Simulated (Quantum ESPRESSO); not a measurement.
# How phonons limit the conductivity of ZrN

ZrN (space group Fm3̄m, No. 225), with a = 4.526 Å. Computed with LDA in Quantum ESPRESSO: phonons by linear response on 3 × 3 × 3 wavevectors and couplings interpolated to a 20 × 20 × 20 mesh.

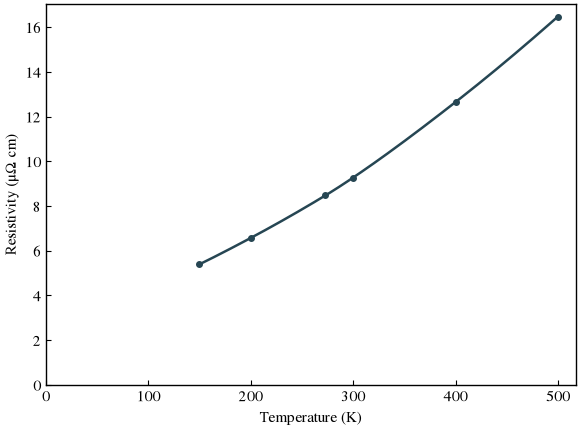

At 300 K scattering by phonons gives 9.27 μΩ cm. Impurities, defects and surfaces, which add to the resistivity of a real sample, are left out.

Measured cost of this study's runs, whether or not they are used above (LDA, ZrN, 2 atoms, k-mesh 9×9×9, cutoff 1142.9 eV), all on 8 MPI ranks of Arm Neoverse N1, shared host:

| program | run | q-mesh | fine q-mesh | dense mesh | wall time |
| --- | --- | --- | --- | --- | --- |
| Quantum ESPRESSO's pw.x | SCF | – | – | – | 6.9 s |
| Quantum ESPRESSO's ph.x | phonons by linear response | 3×3×3 | – | – | 12 min |
| Quantum ESPRESSO's epw.x | resistivity from the Boltzmann equation | 3×3×3 | 10×10×10 | 20×20×20 | 14 min |

Each time is that of one step. Some steps read the files of earlier runs, which need not all be listed here.

[This study's Quantum ESPRESSO runs used version 7.5.]
